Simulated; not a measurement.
**ZnS (F-43m):Si_S, thermodynamic levels from a 54-atom cell**

Charge states of Si_S in ZnS (F-43m), set against the band edges. Model: a cell of 54 host atoms with 1 S taken out and 1 Si put in.

Program: an electronic-structure code. Level of theory: place-levels on r2SCAN runs: charge-transition levels and formation energies with image-charge correction and potential alignment at the atomic sites; PAW set soft_1. Results are calculated unless marked as measured.

Experimental background.

For ZnS, zincblende (literature value, sample not described, 19 K), “Electronic, vibrational, and thermodynamic properties of ZnS (zincblende and rocksalt structure)” (2009, arxiv:0911.5022) quotes earlier work: band gap (direct gap E0 at Gamma) 3.85 eV [literature value at 19 K; includes electron-phonon renormalization, which the paper puts …].

## (1) Starting point

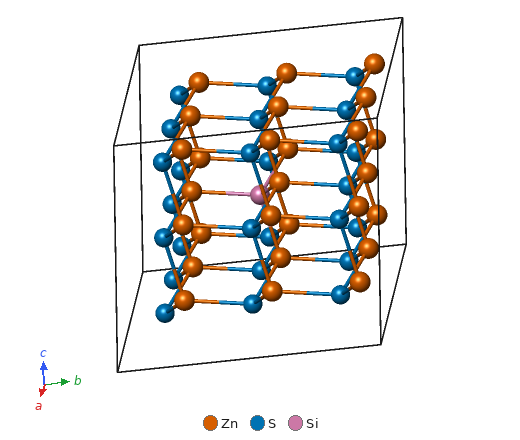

Start, viewed slightly off an axis; zinc orange, sulfur blue, silicon pink.

The cell holds 54 atoms: 27 Zn, 26 S and 1 Si. Cell: a = 11.435 Å, b = 11.435 Å, c = 11.435 Å, α = 60.0°, β = 60.0°, γ = 60.0°. It derives from ZnS (space group F-43m). Nearest the centre at fractional (0.250, 0.583, 0.583): Si10 at 0.00 Å, Zn35 at 2.33 Å, Zn17 at 2.33 Å, Zn29 at 2.33 Å, Zn33 at 2.33 Å, S16 at 3.81 Å, S12 at 3.81 Å, S52 at 3.81 Å.

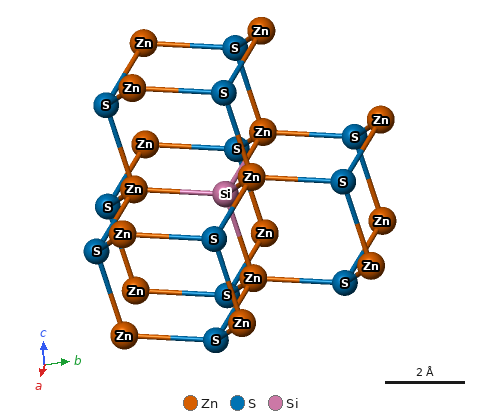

The atoms within 5 Å of the centre.

As a file:

```xyz
54
Lattice="0.0000 8.0855 8.0855 8.0855 0.0000 8.0855 8.0855 8.0855 0.0000" Properties=species:S:1:pos:R:3 pbc="T T T"
Zn    0.0000    0.0000    0.0000
S     4.0427    4.0427    4.0427
Zn    2.6952    2.6952    0.0000
S     6.7379    6.7379    4.0427
Zn    5.3903    5.3903    0.0000
S     9.4331    9.4331    4.0427
Zn    2.6952    0.0000    2.6952
S     6.7379    4.0427    6.7379
Zn    5.3903    2.6952    2.6952
Si    9.4331    6.7379    6.7379
Zn    8.0855    5.3903    2.6952
S    12.1282    9.4331    6.7379
Zn    5.3903    0.0000    5.3903
S     9.4331    4.0427    9.4331
Zn    8.0855    2.6952    5.3903
S    12.1282    6.7379    9.4331
Zn   10.7806    5.3903    5.3903
S    14.8234    9.4331    9.4331
Zn    0.0000    2.6952    2.6952
S     4.0427    6.7379    6.7379
Zn    2.6952    5.3903    2.6952
S     6.7379    9.4331    6.7379
Zn    5.3903    8.0855    2.6952
S     9.4331   12.1282    6.7379
Zn    2.6952    2.6952    5.3903
S     6.7379    6.7379    9.4331
Zn    5.3903    5.3903    5.3903
S     9.4331    9.4331    9.4331
Zn    8.0855    8.0855    5.3903
S    12.1282   12.1282    9.4331
Zn    5.3903    2.6952    8.0855
S     9.4331    6.7379   12.1282
Zn    8.0855    5.3903    8.0855
S    12.1282    9.4331   12.1282
Zn   10.7806    8.0855    8.0855
S    14.8234   12.1282   12.1282
Zn    0.0000    5.3903    5.3903
S     4.0427    9.4331    9.4331
Zn    2.6952    8.0855    5.3903
S     6.7379   12.1282    9.4331
Zn    5.3903   10.7806    5.3903
S     9.4331   14.8234    9.4331
Zn    2.6952    5.3903    8.0855
S     6.7379    9.4331   12.1282
Zn    5.3903    8.0855    8.0855
S     9.4331   12.1282   12.1282
Zn    8.0855   10.7806    8.0855
S    12.1282   14.8234   12.1282
Zn    5.3903    5.3903   10.7806
S     9.4331    9.4331   14.8234
Zn    8.0855    8.0855   10.7806
S    12.1282   12.1282   14.8234
Zn   10.7806   10.7806   10.7806
S    14.8234   14.8234   14.8234
```

The host's dielectric constants go in as inputs: 6.09 for the electrons alone, 9.21 with the ions, computed on the host (DFPT, PBEsol, on the r2SCAN cell), and a cell off the functional's own equilibrium shifts the ionic part.

The cell's shortest repeat is 11.4 Å.

## (2) Charge states

Levels follow from differences of total energies between charge states, each relaxed by itself.

Each atom starts 0.05 Å or so off its site in a random direction: a symmetric start keeps its symmetry, and would miss off-centre moves and Jahn–Teller distortions. Forces are taken at one point at (¼, ¼, ¼). The cell holds 2 electrons more than the neutral one, with a uniform background that keeps it neutral on the whole.

The sampling was tested on the host first: at the k-points planned (1x1x1 shifted 0.25 0.25 0.25) its energy lies 0.049 eV an atom from the dense-mesh value, so the final energies take a denser sampling.

One of the inputs; charge, spin and start change from state to state.

Input file qm2.relax/input.yaml:

```yaml
crystal:
  lattice:
    - [0.0, 2.69516123, 2.69516123]
    - [2.69516123, 0.0, 2.69516123]
    - [2.69516123, 2.69516123, 0.0]
  atoms:
    - { symbol: Zn, position: [0.0, 0.0, 0.0] }
    - { symbol: S, position: [0.75, 0.75, 0.75] }
  supercell: [3, 3, 3]
  defects: [{ substitution: { at: 9, symbol: Si } }]
total_charge: -2
basis:
  ecutwfc: 500
  xc_grid: 2
hamiltonian:
  xc: r2scan
  pseudopotentials: { kind: paw, paw: { folder: soft_1 } }
kpoints:
  mp_grid: { grid: [1, 1, 1], shift: [0.25, 0.25, 0.25] }
scf:
  occupations: { method: fixed }
  max_iter: 100
output:
  forces: true
  charged_corrections: { epsilon: 6.09, static_epsilon: 9.21 }
relax:
  f_tol: 0.02
  max_steps: 80
  random_displacement: { amplitude: 0.05, seed: 9274 }
checkpoint:
  write: "../qm2.relax.run"
  compress: false
  write_wavefunctions: true
  write_every: 100000
```

Command:

```
dft run input.yaml --threads 4 --pin off --max-ram 15073MiB --backend cpu --events-out ev --progress --plain --runs-dir out
```

Defect states can disperse in a cell of this size, so the energy is taken again at a 2×2×2 shifted mesh, on the relaxed structure.

The run of this state that the levels use, under r2SCAN:

Input file qm2.point/input.yaml:

```yaml
crystal:
  checkpoint: "../qm2.relax.run"
  host: checkpoint
total_charge: -2
basis:
  ecutwfc: 500
  xc_grid: 2
hamiltonian:
  xc: r2scan
  pseudopotentials: { kind: paw, paw: { folder: soft_1 } }
kpoints:
  mp_grid: { grid: [2, 2, 2], shift: [0.5, 0.5, 0.5] }
scf:
  occupations: { method: fermi_dirac, width: 0.01 }
  max_iter: 100
output:
  forces: true
  eigenvalues: true
  charged_corrections:
    epsilon: 6.09
    static_epsilon: 9.21
    defect_position: [0.25, 0.583333, 0.583333]
  eigenstates: { localisation: true }
  populations: true
  band_densities: [{ bands: [v1, v1] }, { bands: [c1, c1] }]
  write_density: true
  write_potential: true
  volumetric_format: npy
checkpoint:
  read: "../qm2.relax.run"
  write: "../qm2.point.run"
  compress: false
  write_wavefunctions: false
  write_every: 100000
```

Relaxations under r2SCAN at one point at (¼, ¼, ¼); times on 4 threads of Arm Neoverse V1, shared host:

```
charge  moment (μB)  occupations        outcome  steps  largest displacement against the far atoms (Å)     time
    −2            0        fixed      converged      5                                            0.12  2.9 min
    −1            1        fixed      converged      8                                            0.15   11 min
     0            0        fixed  not converged      -                                               -  3.2 min
     0            0  fermi-dirac      converged     15                                            0.34  9.3 min
     0            2        fixed      converged      6                                            0.11  7.6 min
    +1            1        fixed      converged      6                                            0.22  9.5 min
    +1            3        fixed      converged      4                                            0.17  5.5 min
```

Single points under r2SCAN at a 2×2×2 shifted mesh; times on 4 threads of Arm Neoverse V1, shared host:

```
charge  moment (μB)  occupations    outcome     time
    −2            0  fermi-dirac  converged  3.9 min
    −1            1  fermi-dirac  converged  8.2 min
     0            0  fermi-dirac  converged  3.4 min
     0            2  fermi-dirac  converged   10 min
    +1            1  fermi-dirac  converged  9.2 min
    +1            3  fermi-dirac  converged  7.3 min
```

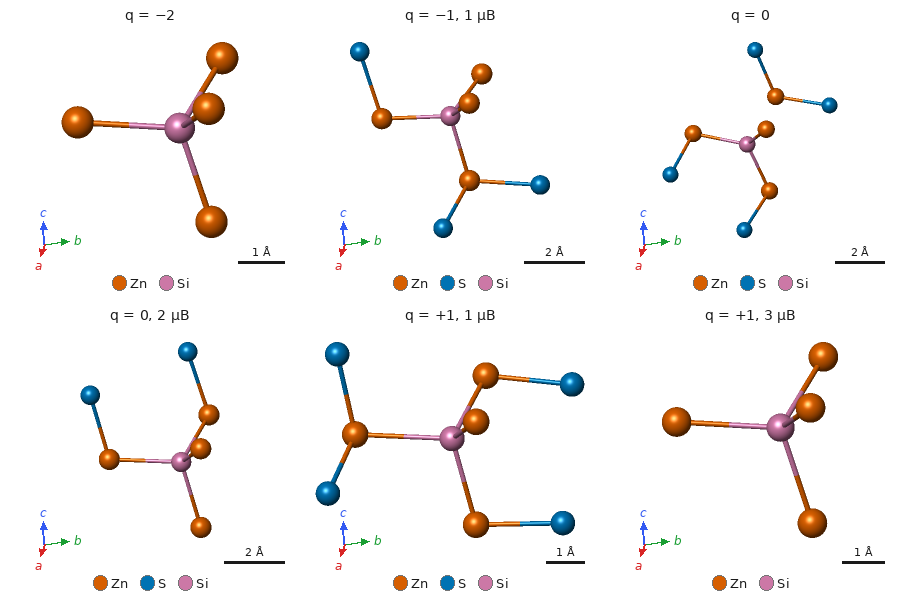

The structures near the centre after relaxation with r2SCAN, by charge.

Distances (Å) from Si10 to the nearest atoms after relaxation with r2SCAN:

```
charge  moment (μB)       1.       2.       3.       4.      5.      6.
    −2            0  Zn 2.25  Zn 2.25  Zn 2.25  Zn 2.25  S 3.81  S 3.82
    −1            1  Zn 2.27  Zn 2.29  Zn 2.30  Zn 2.38  S 3.75  S 3.75
     0            0  Zn 2.28  Zn 2.29  Zn 2.30  Zn 2.93  S 3.56  S 3.57
     0            2  Zn 2.29  Zn 2.42  Zn 2.43  Zn 2.44  S 3.79  S 3.79
    +1            1  Zn 2.38  Zn 2.49  Zn 2.50  Zn 2.60  S 3.76  S 3.76
    +1            3  Zn 2.49  Zn 2.50  Zn 2.50  Zn 2.52  S 3.81  S 3.81
```

## (3) Placing the levels, r2SCAN

A charged cell interacts with its images and the background, and its potential has another zero than the host's. place-levels removes the first by a point-charge model, screened by the static dielectric constant since the ions have relaxed around the charge, and the second by comparing potentials at atoms far from the defect.

The host is a run of the defect-free crystal in the same cutoffs, grids and k-points, so that basis and sampling errors cancel in part in the differences. The host is run in a cell of 2 atoms on a matching mesh. Its band edges are searched through the zone by a band path, so the gap is smaller than, or equal to, that on the mesh. Chemical potentials are energies per atom of S (S12 rings, Pnnm, not the stable S8 form) and Si (diamond), run with the same functional and cutoff.

Input file levels.point.yaml:

```yaml
host:
  run: host.point.run
states: [qm2.point.run, qm1_M1.point.run, q0.point.run, q0_M2.point.run, qp1_M1.point.run, qp1_M3.point.run]
geometry_from:
  qm2.point.run: qm2.relax.run
  qm1_M1.point.run: qm1_M1.relax.run
  q0.point.run: q0.relax_smeared.run
  q0_M2.point.run: q0_M2.relax.run
  qp1_M1.point.run: qp1_M1.relax.run
  qp1_M3.point.run: qp1_M3.relax.run
  host.point.run: host.relax.run
chemical_potentials:
  S:
    energy: -905.804739
    dataset: "<sha256 of the dataset>"
  Si:
    energy: -639.06578
    dataset: <sha256 of the dataset>
epsilon: 6.09
static_epsilon: 9.21
vertical:
  - { from: qm2.point.run, to: qm2.point_neutral.run }
  - { from: qm1_M1.point.run, to: qm1_M1.point_neutral.run }
  - { from: qp1_M1.point.run, to: qp1_M1.point_neutral.run }
  - { from: qp1_M3.point.run, to: qp1_M3.point_neutral.run }
```

Command:

```
dft place-levels levels.point.yaml -- --threads 4 --pin off --max-ram 15073MiB
```

Numbers of over 12 decimals in the logs are rounded to 6 here.

What it wrote:

```text
[... repeated set-up lines and file paths are left out, and long positions are rounded to six places ...]
(+1/0) 0.664 eV above the valence edge, 2.032 eV under the conduction edge
(0/-1) 1.309 eV above the valence edge, 1.387 eV under the conduction edge
(-1/-2) 2.146 eV above the valence edge, 0.550 eV under the conduction edge
formation energy of charge +1: +4.324 eV with the Fermi level at the valence edge
formation energy of charge 0: +4.988 eV with the Fermi level at the valence edge
formation energy of charge -1: +6.297 eV with the Fermi level at the valence edge
formation energy of charge -2: +8.442 eV with the Fermi level at the valence edge
vertical -2 to 0: no energy, since no alignment is typed
  the change from vertical[0].from (qm2.point.run) to vertical[0].to (qm2.point_neutral.run): by its potential at epsilon 6.09 it stands at 0.252 0.586 0.585, with an rms radius of about 2.1 Å (1.2 1.2 1.2 Å across the planes of the cell's vectors); [...]
vertical -1 to 0: no energy, since no alignment is typed
  the change from vertical[1].from (qm1_M1.point.run) to vertical[1].to (qm1_M1.point_neutral.run): by its potential at epsilon 6.09 it stands at 0.245 0.582 0.595, with an rms radius of about 2.5 Å (1.5 1.5 1.3 Å across the planes of the cell's vectors); [...]
vertical +1 to 0: no energy, since no alignment is typed
  the change from vertical[2].from (qp1_M1.point.run) to vertical[2].to (qp1_M1.point_neutral.run): by its potential at epsilon 6.09 it stands at 0.259 0.604 0.593, with an rms radius of about 0.9 Å (0.6 0.0 0.6 Å across the planes of the cell's vectors); [...]
vertical +1 to 0: no energy, since no alignment is typed
  the change from vertical[3].from (qp1_M3.point.run) to vertical[3].to (qp1_M3.point_neutral.run): by its potential at epsilon 6.09 it stands at 0.258 0.591 0.592, with an rms radius of about 0.6 Å (0.3 0.3 0.3 Å across the planes of the cell's vectors); [...]
  edges by r2scan, gap 2.696 eV; the host is sampled to repeats of 22.87 Å
  the defect's cells are sampled to repeats of 22.87 Å, like sampling
  charge +1: -114037.7362 eV with its correction of +0.171 eV, at epsilon 9.21, aligned at sites: -0.0509 eV, mean over 19 atomic sites at or beyond 5.72 Å from the defect at [0.2500, 0.5833, 0.5833], with +0.000000 for the charge's moments and without [...]
  charge 0: +0.000 eV for its dipole among its images, +0.000 omitted
  charge -1: -114024.5798 eV with its correction of +0.235 eV, at epsilon 9.21, aligned at sites: -0.0132 eV, mean over 19 atomic sites at or beyond 5.72 Å from the defect at [0.2500, 0.5833, 0.5833], with +0.000000 for the charge's moments and without [...]
  charge -2: -114016.8423 eV with its correction of +0.900 eV, at epsilon 9.21, aligned at sites: -0.0066 eV, mean over 19 atomic sites at or beyond 5.72 Å from the defect at [0.2500, 0.5833, 0.5833], with +0.000000 for the charge's moments and without [...]
  charge +1: states[4] (qp1_M1.point.run) stands 0.134 eV higher, with a moment of 1.00 μB against 3.00
  charge 0: states[2] (q0.point.run) stands 0.278 eV higher, with a moment of 0.00 μB against 2.00
  of states[5] (qp1_M3.point.run): its alignment with the host at atomic sites is doubtful: the mean over the far sites moves by -0.0817 eV from their farther parts to their nearer, more than 0.05 eV. [...]
  of states[3] (q0_M2.point.run): its displacements don't fall off away from the defect: farther atoms stand 0.011 Å off the host's places. [...]
  of states[1] (qm1_M1.point.run): its alignment with the host at atomic sites is doubtful: the mean over the far sites moves by +0.0615 eV from their farther parts to their nearer, more than 0.05 eV. [...]
  of states[0] (qm2.point.run): it parts from the run that its charge is read beside by 2 carriers, of which the mean alone is read, by its potential at epsilon 6.09, taken for that of held ions (one typed too small widens it): that is narrow, but one of them [...]
  of states[4] (qp1_M1.point.run): its alignment with the host at atomic sites is doubtful: the mean over the far sites moves by -0.0895 eV from their farther parts to their nearer, more than 0.05 eV. [...]
  of states[2] (q0.point.run): the far atoms show a dipole or second moment of the defect's charge, for which the correction takes or leaves out 0.073 eV: further moments aren't read, and the relaxed atoms' own pattern can pass for one, so compare a larger [...]
  of vertical[0].from (qm2.point.run): it parts from the run that its charge is read beside by 2 carriers, of which the mean alone is read, by its potential at epsilon 6.09, taken for that of held ions (one typed too small widens it): that is narrow, but one [...]
  vertical[0].to (qm2.point_neutral.run): levels filled in part (TS 0.019 eV): its energy is of no whole electron's
  of vertical[1].from (qm1_M1.point.run): stability_check_not_made
  vertical[1].to (qm1_M1.point_neutral.run): levels filled in part (TS 0.003 eV): its energy is of no whole electron's
  of vertical[2].from (qp1_M1.point.run): stability_check_not_made
  vertical[2].to (qp1_M1.point_neutral.run): levels filled in part (TS 0.003 eV): its energy is of no whole electron's
  of vertical[3].from (qp1_M3.point.run): stability_check_not_made
  vertical[3].to (qp1_M3.point_neutral.run): levels filled in part (TS 0.019 eV): its energy is of no whole electron's
```

Elapsed: 0.65 s, on 4 threads of Arm Neoverse V1, shared host.

(Continued in part 2 of 2.)

[Logs are printed without paths, hosts, clocks, repeated set-up lines and the standing remarks that a program may print on its own settings, such as how far it seeks lower states.]

[Hosts, paths, dates, database ids (printed as entryN), source tags and the programs' standing remarks are cut or masked in the printed files.]

[Where a table of states has a column of steps, it counts the stored structures, which are thinned; the runs took as many ionic steps or more.]

[A defect's name tells the site on which it was built; relaxed atoms can leave that site.]

[For some hosts the program warned that the k-mesh of the response run may be too coarse for force constants and the static dielectric constant; such warnings are not shown here.]
